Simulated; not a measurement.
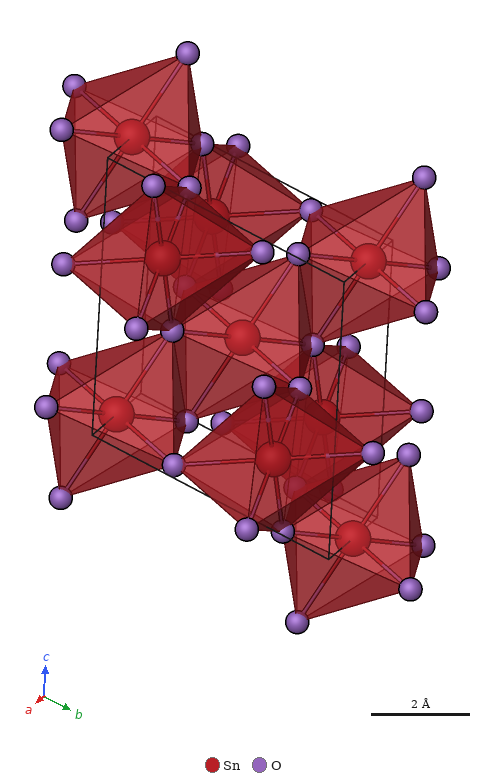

*The input geometry (polyhedral view of the cell of the calculation, seen slightly off an axis; polyhedra are completed across the faces of the cell).*

Run report: SnO2, single-point calculation

The run: single-point calculation of SnO2 (12 atoms in the cell). Method and program: DFT r2SCAN, scalar-relativistic, plane waves, PAW, no spin polarisation.

The structure derives from a Materials Project entry. It belongs to a series of runs on one base structure; here: band edges sought over the zone.

**The input**
```yaml
crystal:
  lattice:
    - [-3.1523270166, 3.2831369742, 3.2982164091]
    - [3.1523270166, -3.2831369742, 3.2982164091]
    - [3.2674723229, 3.3916567231, -3.2982164091]
  atoms:
    - { symbol: Sn, position: [1.0, 0.25, 0.75] }
    - { symbol: Sn, position: [0.0, 0.75, 0.25] }
    - { symbol: Sn, position: [0.5, 0.5, 0.5] }
    - { symbol: Sn, position: [0.5, 0.0, 0.0] }
    - { symbol: O, position: [0.1939848133, 0.1939848133, 0.5] }
    - { symbol: O, position: [0.6945046862, 0.7469236376, 0.9414283238] }
    - { symbol: O, position: [0.1939848133, 0.6939848133, 1.0] }
    - { symbol: O, position: [0.3054953138, 0.7530763624, 0.5585716762] }
    - { symbol: O, position: [0.6945046862, 0.2469236376, 0.4414283238] }
    - { symbol: O, position: [0.3054953138, 0.2530763624, 0.0585716762] }
    - { symbol: O, position: [0.8060151867, 0.3060151867, 0.0] }
    - { symbol: O, position: [0.8060151867, 0.8060151867, 0.5] }
basis:
  ecutwfc: 500
kpoints:
  mp_grid: { grid: [6, 6, 6] }
  band_path: { path: [VBM, CBM], npoints: 2 }
hamiltonian:
  xc: r2scan
scf:
  occupations: { method: gaussian, width: 0.02 }
output:
  forces: true
  stress: true
  eigenvalues: true
checkpoint:
  read: start.run
  write: ck
  compress: false
  write_wavefunctions: false
  write_every: 100000
```

Machine: 2 threads of Intel Xeon (Granite Rapids), 192 GiB of memory available, shared host.

Launched with:
```bash
dft run input.yaml --threads 2 --pin off --max-ram 5120MiB --backend cpu --events-out ev --progress --plain --runs-dir out
```

**Log**
```
Engine: dft, x86_64-unknown-linux-gnu
Pseudopotentials: kind: paw
Pseudopotential: Sn, paw, valence charge 14, recommended cutoff 500 eV (meta_gga), Sn.paw
Pseudopotential: O, paw, valence charge 6, recommended cutoff 500 eV (meta_gga), O.paw
Functional definition: r2SCAN
  parameter k0 = 0.174
  parameter k1 = 0.065
  parameter a1 = 4.9479
  exchange = r2scan_x(k0 = k0, k1 = k1, a1 = a1)
  correlation = r2scan_c
Crystal: 12 atoms, lattice volume = 141.290 Å³
Basis set: ecut = 500 eV, 3581 PW (Γ), exchange–correlation on 180×180×180 points (64 copies of the dense FFT grid, shifted against one another)
Bands: 64, of which v1, the nominal top of the filled ones, is band 52 counted from 1 (51 counted from 0)
Symmetry: 8 space group operations
Space group: C2/m (ITA 12), of the structure as read, at distance tolerance 5.2e-5 Å
k-points: 68 of 216
Non-local potential: Sn, projectors of the file, l = 0: 2, l = 1: 2, l = 2: 2, l = 3: 2
Non-local potential: O, projectors of the file, l = 0: 2, l = 1: 2, l = 2: 1
PAW form: soft (Blöchl's): semilocal exchange-correlation on the pseudo side does not see the compensation charge
PAW frozen core: Sn, regenerated for the run's functional (the file was generated under x = pbe(κ = 0.804, μ = 0.2195149727645171), c = pbe(β = 0.06672455060314922))
PAW frozen core: O, regenerated for the run's functional (the file was generated under x = pbe(κ = 0.804, μ = 0.2195149727645171), c = pbe(β = 0.06672455060314922))
PAW one-centre angular grid: Sn, 590 points (default); XC on 249 of its mesh's 2787 points in the sphere
PAW one-centre angular grid: O, 302 points (default); XC on 160 Gauss nodes
Initial density: read from a saved state, or passed on in memory by an earlier SCF of this step, an earlier step, the calling program or the single point that the run made first
Stability of the state it starts from, as read at its close in the unpolarized treatment: not read negative (Ritz values of 1 − χ₀K, real part plus size of imaginary part, from 1.0 to 1.3, by its mixing steps under the symmetry group of the SCF that read it)
Initial wavefunctions: pseudopotential atomic-orbital guess
Functional: x = r2scan, c = r2scan; τ floored in thin density (d = 2e-4 eV/Å³)
iter 1 solved again at ethr=1.06e-7 eV; its pass at ethr=3.10e-3 eV (dr2=1.10e-4 eV) is discarded
SCF iter   1: F=—  HF=-28704.714339 eV  |F-HF|=—  |Δ(HF+E_count)|=         —  Δρ=2.01e-6  dr2=4.26e-9  dr2_τ=5.10e-10  ethr=1.06e-7  ⟨swp⟩=3.9  Hψ=31056  notcnv=0
eigensolver tolerance schedule: the retry pair's looser diagonalisation over-reported the residual by 25911.62 of it (diagonalisation noise at 7.79 of the residual, at the tolerance the schedule requests for it); recorded, not acted on — ethr = c·dr2/N_el stays at c = 1.0e-1
preconditioner: auto → Resta (q_TF=auto, 2.592 Å⁻¹)  ε∞=3.3  [insulator: Δε(μ)=2.015 eV  Ē_g=20.967 eV  σ=0.020 eV  W_gap=1.00  n_scr=42 (ndim 8)  ℏωp=31.9 eV  f_vac=0.021  D(μ)=0.00/eV (n_scr^D=0)  ε∞_Penn≈3.3]
SCF iter   2: F=—  HF=-28704.714423 eV  |F-HF|=—  |Δ(HF+E_count)|=   8.42e-5  Δρ=2.00e-6  dr2=4.05e-9  dr2_τ=9.57e-10  ethr=4.09e-12  ⟨swp⟩=9.2  Hψ=20087  notcnv=0
SCF iter   3: F=-28704.714423 eV  HF=-28704.714423 eV  |F-HF|=8.44e-10  |Δ(HF+E_count)|=  9.35e-10  Δρ=9.94e-7  dr2=1.02e-9  dr2_τ=1.29e-10  ethr=3.90e-12  ⟨swp⟩=1.0  Hψ=10721  notcnv=0
SCF 1 converged in 3 iterations: F = -28704.714423 eV  dr2 = 1.02e-9
  greatest PAW one-centre occupation: 0.996 electrons in one spin orbital (limit 2), on the Sn atom at site 3 (counted from 0), in its partial waves of l = 2
NSCF: frozen V_eff on 68 k-points
NSCF: frozen V_eff on 68 k-points
NSCF: frozen V_eff on 7 k-points
NSCF: frozen V_eff on 7 k-points
NSCF: frozen V_eff on 5 k-points
NSCF: frozen V_eff on 5 k-points
NSCF: frozen V_eff on 5 k-points
NSCF: frozen V_eff on 5 k-points
NSCF: frozen V_eff on 3 k-points
SCF converged after 3 iterations
Free energy (F): -28704.714423 eV
Harris-Foulkes:  -28704.714423 eV  (|F-HF|=8.44e-10)
Internal energy: -28704.714423 eV  (E = F + TS)
E sigma→0 (E₀):  -28704.714423 eV
Fermi energy:    10.295162 eV
--- Per-component energies (eV) ---
  E_band       = -287.924081
  E_kinetic    = 2178.323955
  E_local      = -5641.731895  (includes V_loc(G=0)·N_el)
  E_nonlocal   = 264.057606
  E_hartree    = 2958.866698
  E_xc         = -2073.413996
  E_vxc        = -1247.670489  (∫ρ·V_xc dr)
  E_paw        = -17974.263761  (= ΣΔE_a)
  E_vpaw       = -1837.163029  (= ΣTr[D̂ρ^β])
  E_aug_tail   = 0.007817  (compensation charges beyond the density's cutoff)
  E_vtau       = 78.519768  (kinetic-family band-sum trace: ∫τ·v_τ [+ j·A + Jᵃ·Aᵃ] dr)
  E_ewald      = -8419.246598
  E_core_change = 2.685752  (= ΣΔE_core)
  E_smearing   = -0.000000  (= −TS)
  E_closure    = 0.000000  (closes the sum)
  Σ components = -28704.714423   (vs F -28704.714423, Δ=0.00e0)
--- Forces (eV/Å), atoms counted from 1 ---
  atom   1  Sn     0.00000000     0.00000000     0.00000000
  atom   2  Sn     0.00000000     0.00000000     0.00000000
  atom   3  Sn     0.00000000    -0.00000000     0.00000000
  atom   4  Sn     0.00000000    -0.00000000     0.00000000
  atom   5  O      0.00000000     0.00000000    -0.00116501
  atom   6  O      0.00017667     0.00017566     0.00000000
  atom   7  O      0.00000000     0.00000000    -0.00116501
  atom   8  O     -0.00017667    -0.00017566    -0.00000000
  atom   9  O      0.00017667     0.00017566     0.00000000
  atom  10  O     -0.00017667    -0.00017566    -0.00000000
  atom  11  O      0.00000000    -0.00000000     0.00116501
  atom  12  O      0.00000000    -0.00000000     0.00116501
  max |Σ_I F_I| component: 6.97e-18 eV/Å
--- Stress (GPa, compression-positive) ---
        3.456356      -3.604336       0.000000
       -3.604337       3.744119       0.000000
        0.000000       0.000000       8.888144
  P = ⅓ Tr σ = 5.3629 GPa (53.629 kbar)
--- Band table (eV; the first three rows and the last of 68) ---
  k-point 0: bands = ["-12.5281", "-12.2391", "-12.1354", "-11.7548", "-11.6974", "-11.5497", "-11.2543", "-11.2467", "-11.2318", "-11.1805", "-11.0920", "-11.0844", "-11.0438", "-11.0361", "-10.9989", "-10.9862", "-10.9852", "-10.9737", "-10.9561", "-10.9310", "-10.4686", "-8.8666", "-8.7206", "-8.6079", "-8.5114", "-7.2828", "-7.2050", "-6.6401", "1.1787", "1.2728", "1.3203", "4.1748", "4.2430", "5.1549", "5.2535", "5.2791", "6.0639", "6.7300", "6.7704", "7.0150", "7.0800", "7.2819", "7.4719", "7.9912", "8.1067", "8.2468", "8.3234", "8.4624", "8.4921", "8.4986", "8.5522", "9.2878", "11.3025", "15.0422", "15.1125", "16.1893", "16.3141", "16.3604", "19.0104", "19.1175", "20.6123", "20.8054", "21.2119", "21.2650"]
  k-point 1: bands = ["-12.4762", "-12.1905", "-12.1745", "-11.7859", "-11.5988", "-11.5137", "-11.3666", "-11.3495", "-11.2236", "-11.1745", "-11.0865", "-11.0806", "-11.0456", "-11.0301", "-11.0212", "-10.9888", "-10.9863", "-10.9844", "-10.9765", "-10.9412", "-10.4057", "-8.7461", "-8.7339", "-8.5913", "-8.5551", "-7.3785", "-7.1634", "-6.7239", "1.2651", "1.4887", "1.5481", "4.3708", "4.4358", "4.8895", "5.3156", "5.4417", "5.7852", "6.1744", "6.5992", "6.6192", "6.9708", "7.4969", "7.6986", "7.7681", "7.9244", "8.1333", "8.2887", "8.3955", "8.4732", "8.5211", "8.5792", "9.1905", "12.0319", "15.2462", "15.3003", "16.2470", "16.7283", "16.7420", "18.9272", "19.3277", "20.2386", "20.8912", "21.1180", "21.4375"]
  k-point 2: bands = ["-12.3433", "-12.1928", "-12.0497", "-11.8653", "-11.6675", "-11.5770", "-11.4411", "-11.4074", "-11.1902", "-11.1472", "-11.0926", "-11.0726", "-11.0620", "-11.0488", "-11.0210", "-11.0176", "-11.0031", "-10.9954", "-10.9869", "-10.9609", "-10.1822", "-9.2215", "-8.4781", "-8.4075", "-8.3869", "-7.6412", "-7.0912", "-6.9025", "1.5419", "1.8453", "2.2677", "4.1908", "4.8095", "4.9170", "5.0039", "5.4489", "5.5186", "5.8174", "6.2647", "6.2687", "6.7808", "6.9960", "7.2117", "7.8060", "7.8255", "8.1400", "8.2250", "8.3705", "8.4657", "8.5636", "8.6553", "9.0071", "13.4242", "15.3587", "15.8799", "16.4273", "17.6364", "17.7409", "18.8239", "19.5747", "19.8091", "19.9735", "20.9595", "21.3928"]
  k-point 67: bands = ["-12.2922", "-12.2207", "-12.1781", "-12.1167", "-11.7380", "-11.6787", "-11.2568", "-11.2429", "-11.1946", "-11.1921", "-11.0820", "-11.0538", "-11.0434", "-11.0414", "-11.0065", "-11.0059", "-10.9919", "-10.9702", "-10.9636", "-10.9308", "-8.9885", "-8.8556", "-8.7836", "-8.7093", "-8.5549", "-8.4820", "-7.2061", "-7.1252", "2.1455", "2.1463", "3.8038", "3.9570", "5.0010", "5.1532", "5.4101", "5.4128", "5.5580", "5.6260", "6.1040", "6.3164", "6.6604", "6.7288", "7.2643", "7.2763", "7.5080", "7.5812", "7.9062", "7.9101", "8.0121", "8.0815", "8.3089", "8.4413", "14.9116", "15.0002", "16.4143", "16.4451", "17.5923", "17.6015", "19.9678", "20.0091", "20.7552", "20.8811", "21.4310", "21.5759"]
```

**Summary**

| quantity | value |
| --- | --- |
| outcome | converged |
| space group (tolerance 0.01 Å) | C2/m (12) |
| electrons treated | 104 |
| free energy | −28704.7144 eV |
| Fermi energy | 10.295 eV |
| gap on the k-point mesh | 2.01 eV |
| gap on the band path | 2.01 eV |
| pressure | 5.36 GPa |
| largest force (length of the vector) | 0.001 eV/Å |
| wall time | 32 s (CPU time 64 s) |
| peak memory | 1.1 GiB |
